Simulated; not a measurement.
**Hf_Ca in CaO (Fm-3m), charge 0**

One charge state (0) of a substitutional impurity in CaO (Fm-3m), run in a cell of 54 host atoms with 1 Ca taken out and 1 Hf put in.

Main program and level: unnamed code; plane-wave PAW DFT, r2SCAN; relaxation and single points of a defect supercell.

### 1. Starting point

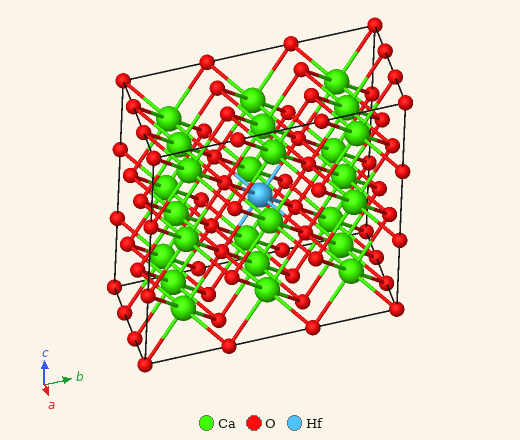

The cell as given, slightly off an axis (calcium green, oxygen red, hafnium blue). Bonds to atoms that aren't drawn are left out. Some periodic images of atoms are drawn too.

The cell holds 54 atoms: 26 Ca, 27 O and 1 Hf. Cell: a = 10.173 Å, b = 10.173 Å, c = 10.173 Å, α = 60.0°, β = 60.0°, γ = 60.0°. It derives from CaO (space group Fm-3m). Nearest the centre at fractional (0.667, 0.667, 0.333): Hf51 at 0.00 Å, O32 at 2.40 Å, O28 at 2.40 Å, O44 at 2.40 Å, O34 at 2.40 Å, O46 at 2.40 Å, O50 at 2.40 Å, Ca45 at 3.39 Å.

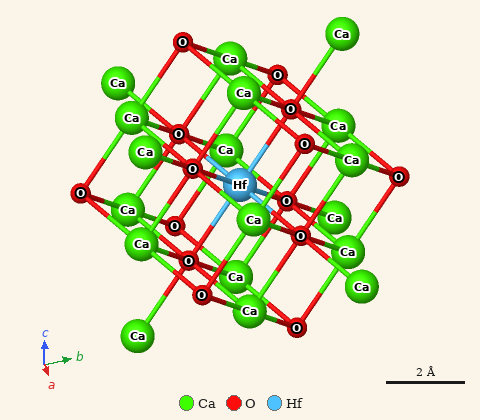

The atoms within 5 Å of the centre.

As a file:

```xyz
54
Lattice="0.0000 7.1931 7.1931 7.1931 0.0000 7.1931 7.1931 7.1931 0.0000" Properties=species:S:1:pos:R:3 pbc="T T T"
Ca    0.0000    0.0000    0.0000
O     2.3977    2.3977    2.3977
Ca    2.3977    2.3977    0.0000
O     4.7954    4.7954    2.3977
Ca    4.7954    4.7954    0.0000
O     7.1931    7.1931    2.3977
Ca    2.3977    0.0000    2.3977
O     4.7954    2.3977    4.7954
Ca    4.7954    2.3977    2.3977
O     7.1931    4.7954    4.7954
Ca    7.1931    4.7954    2.3977
O     9.5908    7.1931    4.7954
Ca    4.7954    0.0000    4.7954
O     7.1931    2.3977    7.1931
Ca    7.1931    2.3977    4.7954
O     9.5908    4.7954    7.1931
Ca    9.5908    4.7954    4.7954
O    11.9885    7.1931    7.1931
Ca    0.0000    2.3977    2.3977
O     2.3977    4.7954    4.7954
Ca    2.3977    4.7954    2.3977
O     4.7954    7.1931    4.7954
Ca    4.7954    7.1931    2.3977
O     7.1931    9.5908    4.7954
Ca    2.3977    2.3977    4.7954
O     4.7954    4.7954    7.1931
Ca    4.7954    4.7954    4.7954
O     7.1931    7.1931    7.1931
Ca    7.1931    7.1931    4.7954
O     9.5908    9.5908    7.1931
Ca    4.7954    2.3977    7.1931
O     7.1931    4.7954    9.5908
Ca    7.1931    4.7954    7.1931
O     9.5908    7.1931    9.5908
Ca    9.5908    7.1931    7.1931
O    11.9885    9.5908    9.5908
Ca    0.0000    4.7954    4.7954
O     2.3977    7.1931    7.1931
Ca    2.3977    7.1931    4.7954
O     4.7954    9.5908    7.1931
Ca    4.7954    9.5908    4.7954
O     7.1931   11.9885    7.1931
Ca    2.3977    4.7954    7.1931
O     4.7954    7.1931    9.5908
Ca    4.7954    7.1931    7.1931
O     7.1931    9.5908    9.5908
Ca    7.1931    9.5908    7.1931
O     9.5908   11.9885    9.5908
Ca    4.7954    4.7954    9.5908
O     7.1931    7.1931   11.9885
Hf    7.1931    7.1931    9.5908
O     9.5908    9.5908   11.9885
Ca    9.5908    9.5908    9.5908
O    11.9885   11.9885   11.9885
```

Known beforehand: the electronic dielectric constant, 3.85, and the static one, 16.67, computed on the host (DFPT, PBEsol, on the r2SCAN cell), and a cell off the functional's own equilibrium shifts the ionic part.

The cell's shortest repeat is 10.2 Å.

The run is spin-polarised, with the moment locked to 2 μB.

### 2. Relaxing the atoms, r2SCAN

Each atom starts 0.05 Å or so off its site in a random direction: a symmetric start keeps its symmetry, and would miss off-centre moves and Jahn–Teller distortions. Forces are taken at one point at (¼, ¼, ¼). The moment is locked at 2 μB to get this spin state; other moments, where tried, are runs of their own.

q0_M2.relax/input.yaml reads:

```yaml
crystal:
  lattice:
    - [0.0, 2.39769239, 2.39769239]
    - [2.39769239, 0.0, 2.39769239]
    - [2.39769239, 2.39769239, 0.0]
  atoms:
    - { symbol: Ca, position: [0.0, 0.0, 0.0] }
    - { symbol: O, position: [0.5, 0.5, 0.5] }
  supercell: [3, 3, 3]
  defects: [{ substitution: { at: 50, symbol: Hf } }]
basis:
  ecutwfc: 500
  xc_grid: 2
hamiltonian:
  xc: r2scan
  pseudopotentials: { kind: paw, paw: { folder: soft_1 } }
kpoints:
  mp_grid: { grid: [1, 1, 1], shift: [0.25, 0.25, 0.25] }
magnetization:
  spin_polarized: true
  initial_magnetization: 2
  spin_locking: { lock_magnetization: hard }
scf:
  occupations: { method: fixed }
  max_iter: 60
output:
  forces: true
  charged_corrections: { epsilon: 3.85, static_epsilon: 16.67 }
relax:
  f_tol: 0.02
  max_steps: 80
  random_displacement: { amplitude: 0.05, seed: 2869 }
checkpoint:
  write: "../q0_M2.relax.run"
  compress: false
  write_wavefunctions: true
  write_every: 100000
```

Launch:

```sh
$ dft run input.yaml --threads 4 --pin off --max-ram 15073MiB --backend cpu --events-out ev --progress --plain --runs-dir out
```

Numbers of over 12 decimals in the logs are rounded to 6 here.

What it wrote:

```text
[... repeated set-up lines and file paths are left out, and long positions are rounded to six places ...]
Warning: This run holds its total moment fixed (magnetization.spin_locking.lock_magnetization: hard) and mixes its density by anderson or broyden (scf.mixing.algorithm, typed or taken by auto). [...]
Engine: dft, aarch64-unknown-linux-gnu
Pseudopotentials: kind: paw
Pseudopotential: Ca, paw, valence charge 10, recommended cutoff 500 eV (meta_gga), soft_1/Ca.paw
Pseudopotential: O, paw, valence charge 6, recommended cutoff 500 eV (meta_gga), soft_1/O.paw
Pseudopotential: Hf, paw, valence charge 26, recommended cutoff 500 eV (meta_gga), soft_1/Hf.paw
Functional definition: r2SCAN
  parameter k0 = 0.174
  parameter k1 = 0.065
  parameter a1 = 4.9479
  exchange = r2scan_x(k0 = k0, k1 = k1, a1 = a1)
  correlation = r2scan_c
Crystal: 54 atoms, lattice volume = 744.345 Å³
Basis set: ecut = 500 eV, 18883 PW (Γ), exchange–correlation on 150×150×150 points (8 copies of the dense FFT grid, shifted against one another)
Bands: 279, of which v1, the nominal top of the filled ones, is band 224 counted from 1 (223 counted from 0)
Symmetry: 1 space group operations
k-points: 1
Non-local potential: Ca, projectors of the file, l = 0: 3, l = 1: 2, l = 2: 2
Non-local potential: O, projectors of the file, l = 0: 2, l = 1: 2, l = 2: 1
Non-local potential: Hf, projectors of the file, l = 0: 3, l = 1: 2, l = 2: 2, l = 3: 3
PAW form: soft (Blöchl's): semilocal exchange-correlation on the pseudo side does not see the compensation charge
PAW frozen core: Ca, regenerated for the run's functional (the file was generated under x = pbe(κ = 0.804, μ = 0.219515), c = pbe(β = 0.066725))
PAW frozen core: O, regenerated for the run's functional (the file was generated under x = pbe(κ = 0.804, μ = 0.219515), c = pbe(β = 0.066725))
PAW frozen core: Hf, regenerated for the run's functional (the file was generated under x = pbe(κ = 0.804, μ = 0.219515), c = pbe(β = 0.066725))
PAW one-centre angular grid: Ca, 302 points (default); XC on 160 Gauss nodes
PAW one-centre angular grid: O, 302 points (default); XC on 160 Gauss nodes
PAW one-centre angular grid: Hf, 974 points (default); XC on 224 Gauss nodes
Initial density: superposition of atomic densities (chi_scale 0.1, normalization cell, long waves kept (reshape's long-wave potential 0.16 eV rms))
Starting moments: Σ|m| = 2 μB on 54 of 54 sites
Initial wavefunctions: pseudopotential atomic-orbital guess
Functional: x = r2scan, c = r2scan; τ floored in thin density (d = 2e-4 eV/Å³)
SCF iter   1: F=—  HF=-78553.910408 eV  |F-HF|=—  |Δ(HF+E_count)|=         —  Δρ=4.75e-2 (↑4.75e-2 ↓4.60e-2)  dr2=5.63e1  dr2_τ=3.67e-1  dr2_m=2.11e-1  M=2.000 μB ∫|m|=2.024 μB  β_m=1.20  ethr=3.10e-3  ⟨swp⟩=5.0  Hψ=1733  notcnv=0  defer=104
preconditioner: auto → Resta (q_TF=auto, 2.507 Å⁻¹)  ε∞=3.2  [insulator: Δε(μ)=0.037 eV  Ē_g=17.938 eV  n_scr=180 (ndim 8)  ℏωp=26.8 eV  f_vac=0.000  ε∞_Penn≈3.2]
spin=Collinear: Resta preconditioning applied to the charge; magnetization (m = ρ↑ − ρ↓) channel mixes plain (no charge-response kernel on spin).
SCF iter   2: F=—  HF=-78547.667861 eV  |F-HF|=—  |Δ(HF+E_count)|=    6.24e0  Δρ=1.96e-2 (↑1.96e-2 ↓1.96e-2)  dr2=1.14e1  dr2_τ=2.36e-1  dr2_m=8.58e-3  M=2.000 μB ∫|m|=2.115 μB  β_m=1.20  ethr=3.10e-3  ⟨swp⟩=3.5  Hψ=1076  notcnv=0  defer=102  κ⁻¹=1.0e0(r=1)
SCF iter   3: F=—  HF=-78547.218080 eV  |F-HF|=—  |Δ(HF+E_count)|=   4.50e-1  Δρ=1.22e-2 (↑1.22e-2 ↓1.22e-2)  dr2=4.81e0  dr2_τ=5.11e-2  dr2_m=6.83e-4  M=2.000 μB ∫|m|=2.123 μB  β_m=1.20  ethr=2.55e-3  ⟨swp⟩=2.5  Hψ=824  notcnv=0  defer=98  κ⁻¹=3.5e-2(r=2)
SCF iter   4: F=—  HF=-78548.357348 eV  |F-HF|=—  |Δ(HF+E_count)|=    1.14e0  Δρ=4.80e-3 (↑4.80e-3 ↓4.78e-3)  dr2=6.37e-1  dr2_τ=9.16e-3  dr2_m=9.52e-4  M=2.000 μB ∫|m|=2.134 μB  β_m=1.20  ethr=1.07e-3  ⟨swp⟩=2.5  Hψ=925  notcnv=0  defer=97  κ⁻¹=7.8e-3(r=3)
SCF iter   5: F=—  HF=-78548.539569 eV  |F-HF|=—  |Δ(HF+E_count)|=   1.82e-1  Δρ=2.98e-3 (↑2.98e-3 ↓2.98e-3)  dr2=1.61e-1  dr2_τ=3.76e-3  dr2_m=6.35e-4  M=2.000 μB ∫|m|=2.142 μB  β_m=1.20  ethr=1.42e-4  ⟨swp⟩=2.5  Hψ=1055  notcnv=0  defer=104  κ⁻¹=1.3e-3(r=4)
SCF iter   6: F=—  HF=-78548.590529 eV  |F-HF|=—  |Δ(HF+E_count)|=   5.10e-2  Δρ=1.23e-3 (↑1.23e-3 ↓1.12e-3)  dr2=3.40e-2  dr2_τ=4.20e-4  dr2_m=1.96e-4  M=2.000 μB ∫|m|=2.139 μB  β_m=1.20  ethr=3.60e-5  ⟨swp⟩=4.0  Hψ=923  notcnv=0  defer=106  κ⁻¹=1.5e-4(r=5)
SCF iter   7: F=—  HF=-78548.593583 eV  |F-HF|=—  |Δ(HF+E_count)|=   3.05e-3  Δρ=8.16e-4 (↑8.16e-4 ↓7.41e-4)  dr2=1.23e-2  dr2_τ=2.58e-4  dr2_m=1.44e-4  M=2.000 μB ∫|m|=2.138 μB  β_m=1.20  ethr=7.59e-6  ⟨swp⟩=3.0  Hψ=957  notcnv=0  defer=106  κ⁻¹=1.3e-4(r=6)
SCF iter   8: F=—  HF=-78548.598045 eV  |F-HF|=—  |Δ(HF+E_count)|=   4.46e-3  Δρ=4.97e-4 (↑4.97e-4 ↓3.86e-4)  dr2=4.07e-3  dr2_τ=4.51e-5  dr2_m=5.18e-5  M=2.000 μB ∫|m|=2.135 μB  β_m=1.20  ethr=2.74e-6  ⟨swp⟩=3.5  Hψ=921  notcnv=0  defer=106  κ⁻¹=1.9e-5(r=7)
SCF iter   9: F=—  HF=-78548.600321 eV  |F-HF|=—  |Δ(HF+E_count)|=   2.28e-3  Δρ=4.06e-4 (↑4.06e-4 ↓3.10e-4)  dr2=2.74e-3  dr2_τ=2.34e-5  dr2_m=2.87e-5  M=2.000 μB ∫|m|=2.134 μB  β_m=1.20  ethr=9.07e-7  ⟨swp⟩=3.0  Hψ=965  notcnv=0  defer=106  κ⁻¹=7.0e-6(r=8)
SCF iter  10: F=—  HF=-78548.601507 eV  |F-HF|=—  |Δ(HF+E_count)|=   1.19e-3  Δρ=2.34e-4 (↑2.34e-4 ↓1.87e-4)  dr2=1.02e-3  dr2_τ=8.41e-6  dr2_m=1.02e-5  M=2.000 μB ∫|m|=2.130 μB  β_m=1.20  ethr=6.12e-7  ⟨swp⟩=3.0  Hψ=1000  notcnv=0  defer=106  κ⁻¹=1.8e-5(r=8)
SCF iter  11: F=—  HF=-78548.601735 eV  |F-HF|=—  |Δ(HF+E_count)|=   2.28e-4  Δρ=1.93e-4 (↑1.93e-4 ↓1.43e-4)  dr2=6.28e-4  dr2_τ=6.58e-6  dr2_m=7.73e-6  M=2.000 μB ∫|m|=2.129 μB  β_m=1.20  ethr=2.28e-7  ⟨swp⟩=3.0  Hψ=962  notcnv=0  defer=106  κ⁻¹=1.1e-5(r=8)
SCF iter  12: F=—  HF=-78548.601938 eV  |F-HF|=—  |Δ(HF+E_count)|=   2.03e-4  Δρ=1.60e-4 (↑1.60e-4 ↓1.03e-4)  dr2=4.06e-4  dr2_τ=2.43e-6  dr2_m=7.15e-6  M=2.000 μB ∫|m|=2.129 μB  β_m=1.20  ethr=1.40e-7  ⟨swp⟩=2.5  Hψ=914  notcnv=0  defer=106  κ⁻¹=9.2e-5(r=8)
SCF iter  13: F=—  HF=-78548.602061 eV  |F-HF|=—  |Δ(HF+E_count)|=   1.23e-4  Δρ=1.59e-4 (↑1.59e-4 ↓9.73e-5)  dr2=3.91e-4  dr2_τ=2.05e-6  dr2_m=7.01e-6  M=2.000 μB ∫|m|=2.129 μB  β_m=1.20  ethr=9.06e-8  ⟨swp⟩=2.5  Hψ=847  notcnv=0  defer=106  κ⁻¹=3.3e-5(r=8)
SCF iter  14: F=—  HF=-78548.602093 eV  |F-HF|=—  |Δ(HF+E_count)|=   3.17e-5  Δρ=1.60e-4 (↑1.60e-4 ↓9.76e-5)  dr2=3.95e-4  dr2_τ=2.06e-6  dr2_m=7.12e-6  M=2.000 μB ∫|m|=2.129 μB  β_m=1.20  ethr=8.73e-8  ⟨swp⟩=2.0  Hψ=661  notcnv=0  defer=106  κ⁻¹=3.1e-2(r=7)
[...]
relax step   6: F+E_penalty+E_count = -78549.70774399 eV  Δ(F+E_penalty+E_count) = +1.543e-2 eV  max|allowed force component| = 2.963e-1 eV/Å  Δτ_max = 0.0487 Å  (9 SCF iters, dr2 threshold 7.03e-6 eV, rejected (line search))
relax step   7: F+E_penalty+E_count = -78549.73511985 eV  Δ(F+E_penalty+E_count) = -1.195e-2 eV  max|allowed force component| = 5.375e-2 eV/Å  Δτ_max = 0.0243 Å  (13 SCF iters, accepted)
relax step   8: F+E_penalty+E_count = -78549.73765915 eV  Δ(F+E_penalty+E_count) = -2.539e-3 eV  max|allowed force component| = 6.914e-2 eV/Å  Δτ_max = 0.0167 Å  (11 SCF iters, dr2 threshold 6.85e-7 eV, accepted)
relax step   9: F+E_penalty+E_count = -78549.73822560 eV  Δ(F+E_penalty+E_count) = -5.664e-4 eV  max|allowed force component| = 6.836e-2 eV/Å  Δτ_max = 0.0196 Å  (11 SCF iters, dr2 threshold 1.13e-6 eV, accepted)
relax step  10: F+E_penalty+E_count = -78549.74109571 eV  Δ(F+E_penalty+E_count) = -2.870e-3 eV  max|allowed force component| = 9.980e-3 eV/Å  Δτ_max = 0.0070 Å  (6 SCF iters, dr2 threshold 4.57e-6 eV, accepted)
iter 1 solved again at ethr=2.42e-10 eV; its pass at ethr=3.10e-3 eV (dr2=1.09e-6 eV) is discarded
SCF iter   1: F=—  HF=-78549.741096 eV  |F-HF|=—  |Δ(HF+E_count)|=         —  Δρ=5.94e-6 (↑5.27e-6 ↓5.94e-6)  dr2=1.09e-6  dr2_τ=1.47e-8  dr2_m=9.27e-9  M=2.000 μB ∫|m|=2.193 μB  β_m=1.20  ethr=2.42e-10  ⟨swp⟩=1.0  Hψ=1374  notcnv=0  defer=101
SCF iter   2: F=—  HF=-78549.741096 eV  |F-HF|=—  |Δ(HF+E_count)|=   7.49e-8  Δρ=4.19e-6 (↑3.85e-6 ↓4.19e-6)  dr2=5.32e-7  dr2_τ=8.20e-9  dr2_m=2.16e-9  M=2.000 μB ∫|m|=2.193 μB  β_m=1.20  ethr=2.42e-10  ⟨swp⟩=1.5  Hψ=464  notcnv=0  defer=101  κ⁻¹=1.0e0(r=1)
SCF iter   3: F=—  HF=-78549.741096 eV  |F-HF|=—  |Δ(HF+E_count)|=   1.25e-7  Δρ=1.96e-6 (↑1.95e-6 ↓1.96e-6)  dr2=1.38e-7  dr2_τ=2.03e-9  dr2_m=1.01e-9  M=2.000 μB ∫|m|=2.193 μB  β_m=1.20  ethr=1.19e-10  ⟨swp⟩=2.0  Hψ=904  notcnv=0  defer=101  κ⁻¹=5.5e-2(r=2)
SCF iter   4: F=—  HF=-78549.741096 eV  |F-HF|=—  |Δ(HF+E_count)|=   3.31e-8  Δρ=1.23e-6 (↑1.23e-6 ↓1.16e-6)  dr2=5.02e-8  dr2_τ=6.42e-10  dr2_m=7.41e-10  M=2.000 μB ∫|m|=2.193 μB  β_m=1.20  ethr=2.23e-11  ⟨swp⟩=3.0  Hψ=1456  notcnv=0  κ⁻¹=3.0e-2(r=3)
SCF iter   5: F=-78549.741096 eV  HF=-78549.741096 eV  |F-HF|=3.04e-9  |Δ(HF+E_count)|=   7.81e-9  Δρ=7.98e-7 (↑6.97e-7 ↓7.98e-7)  dr2=2.17e-8  dr2_τ=1.65e-10  dr2_m=1.34e-10  M=2.000 μB ∫|m|=2.193 μB  ethr=1.12e-11  ⟨swp⟩=3.0  Hψ=1331  notcnv=0
SCF 11 converged in 5 iterations: F = -78549.741096 eV  dr2 = 2.17e-8
relax step  11: F+E_penalty+E_count = -78549.74109606 eV  Δ(F+E_penalty+E_count) = -3.456e-7 eV  max|allowed force component| = 1.002e-2 eV/Å  Δτ_max = 0.0000 Å  (5 SCF iters, accepted)
NSCF: frozen V_eff on 1 k-points
the band table was solved once a step of the walk had ended and its energy, with any forces and stress, was formed, with the checks that follow a solve (2535 applications of the Hamiltonian). They found nothing against the state; [...]
iter 1 solved again at ethr=4.85e-12 eV; its pass at ethr=3.10e-3 eV (dr2=2.17e-8 eV) is discarded
SCF iter   1: F=—  HF=-78549.741096 eV  |F-HF|=—  |Δ(HF+E_count)|=         —  Δρ=7.98e-7 (↑6.97e-7 ↓7.98e-7)  dr2=2.17e-8  dr2_τ=1.65e-10  dr2_m=1.34e-10  M=2.000 μB ∫|m|=2.193 μB  β_m=1.20  ethr=4.85e-12  ⟨swp⟩=2.0  Hψ=1694  notcnv=0
SCF iter   2: F=-78549.741096 eV  HF=-78549.741096 eV  |F-HF|=9.17e-10  |Δ(HF+E_count)|=  9.02e-10  Δρ=5.66e-7 (↑4.98e-7 ↓5.66e-7)  dr2=1.01e-8  dr2_τ=1.06e-10  dr2_m=5.73e-11  M=2.000 μB ∫|m|=2.193 μB  ethr=4.85e-12  ⟨swp⟩=2.0  Hψ=1014  notcnv=0
SCF 12 converged in 2 iterations: F = -78549.741096 eV  dr2 = 1.01e-8
NSCF: frozen V_eff on 1 k-points
the band table was solved once a step of the walk had ended and its energy, with any forces and stress, was formed, with the checks that follow a solve (1774 applications of the Hamiltonian). They found nothing against the state; [...]
SCF converged after 2 iterations
Stability not checked: this state was not tested for a lower state beside it, because the mixer in use, unlike msr1, does not test its closes by its own steps (another_mixer; see scf.mixing.algorithm and scf.lower_state_search)
Magnetization: 2.0000 μB (225.0000 up, 223.0000 down)
Absolute magnetization: 2.2020 μB (∫|ρ↑−ρ↓|, with the PAW one-centre terms)
Spin contamination: 0.0023 ħ² per cell (⟨S²⟩ above its minimum at these occupations)
Per-site moments (μB) at R_I (Å): [(0.028687, 0.983991), (-0.0016759, 0.988500), (0.012741, 0.988500), [... 51 left out ...]
Free energy (F): -78549.741096 eV
Harris-Foulkes:  -78549.741096 eV  (|F-HF|=9.17e-10)
Internal energy: -78549.741096 eV  (E = F + TS)
E sigma→0 (E₀):  -78549.741096 eV
Fermi energy:    12.063773 (↑ 12.063773, ↓ 7.575572) eV
--- Per-component energies (eV) ---
  E_band       = -3062.267637
  E_kinetic    = 11673.495693
  E_local      = -32472.636779  (includes V_loc(G=0)·N_el)
  E_nonlocal   = 3783.609551
  E_hartree    = 12178.292697
  E_xc         = -5526.281784
  E_vxc        = -7792.022591  (∫ρ·V_xc dr)
  E_paw        = -34816.771373  (= ΣΔE_a)
  E_vpaw       = -3086.829074  (= ΣTr[D̂ρ^β])
  E_aug_tail   = 0.007401  (compensation charges beyond the density's cutoff)
  E_vtau       = 475.524140  (kinetic-family band-sum trace: ∫τ·v_τ [+ j·A + Jᵃ·Aᵃ] dr)
  E_ewald      = -33363.178342
  E_core_change = -6.278160  (= ΣΔE_core)
  E_smearing   = -0.000000  (= −TS)
  E_closure    = 0.000000  (closes the sum)
  Σ components = -78549.741096   (vs F -78549.741096, Δ=0.00e0)
--- Forces (eV/Å), atoms counted from 1 ---
  atom   1  Ca     0.00240363     0.00321147    -0.00086267
  atom   2  O      0.00204953     0.00039327     0.00127998
  [... 25 atoms left out ...]
  atom  28  O     -0.00203178    -0.00902000    -0.00392104
  [... 3 atoms left out ...]
  atom  32  O     -0.00127251     0.00343856    -0.00839886
  [... 1 atom left out ...]
  atom  34  O     -0.00251226    -0.00062948     0.00112922
  atom  35  Ca    -0.00034305     0.00267437     0.00107521
  [... 8 atoms left out ...]
  atom  44  O      0.00188008     0.00177356     0.00101723
  atom  45  Ca    -0.00542100     0.00276685    -0.00243418
  atom  46  O     -0.00018092    -0.00171379     0.01012070
  [... 2 atoms left out ...]
  atom  49  Ca    -0.00853034    -0.00602604     0.00295666
  atom  50  O      0.00102339     0.01041354     0.00671759
  atom  51  Hf    -0.00202361    -0.00189572    -0.00103367
  [... 3 atoms left out ...]
  max |Σ_I F_I| component: 4.02e-2 eV/Å
--- Band table (eV) ---
  k-point 0 ↑: bands = ["-53.8784", "-31.3712", "-31.3359", "-31.3306", [... 271 left out ...] "15.9941", "16.0890", "16.0907", "16.1143"]
  k-point 0 ↓: bands = ["-53.7101", "-31.3298", "-31.2950", "-31.2886", [... 271 left out ...] "16.0639", "16.1494", "16.1502", "16.1724"]
--- Relaxed structure (11 steps of the walk, 10 accepted, 0 SCFs on fresh bases) ---
  F+E_penalty+E_count = -78549.74109606 eV   max|allowed force component| = 1.002e-2 eV/Å
  atoms:
    - { symbol: Ca, position: [0.001367, 0.000776, -0.000693] }
    - { symbol: O, position: [0.167423, 0.166707, 0.165611] }
    [... 25 atoms left out ...]
    - { symbol: O, position: [0.514845, 0.514005, 0.484553] }
    [... 3 atoms left out ...]
    - { symbol: O, position: [0.514647, 0.818262, 0.180108] }
    [... 1 atom left out ...]
    - { symbol: O, position: [0.515545, 0.819372, 0.486014] }
    - { symbol: Ca, position: [0.333275, 0.666686, 0.666851] }
    [... 8 atoms left out ...]
    - { symbol: O, position: [0.818790, 0.513812, 0.180101] }
    - { symbol: Ca, position: [0.667859, 0.331693, 0.333642] }
    - { symbol: O, position: [0.819684, 0.514932, 0.485982] }
    [... 2 atoms left out ...]
    - { symbol: Ca, position: [0.667792, 0.667184, -0.001717] }
    - { symbol: O, position: [0.819473, 0.819148, 0.181571] }
    - { symbol: Hf, position: [0.667169, 0.666593, 0.333067] }
    [... 3 atoms left out ...]
```

Elapsed: 8.4 min, on 4 threads of Arm Neoverse V2, shared host; peak memory 3.3 GiB; 33 min of CPU time.

(Continued in part 2 of 2.)

[Logs are printed without paths, hosts, clocks, repeated set-up lines and the standing remarks that a program may print on its own settings, such as how far it seeks lower states.]

[Hosts, paths, dates, database ids (printed as entryN), source tags and the programs' standing remarks are cut or masked in the printed files.]

[A defect's name tells the site on which it was built; relaxed atoms can leave that site.]

[For some hosts the program warned that the k-mesh of the response run may be too coarse for force constants and the static dielectric constant; such warnings are not shown here.]
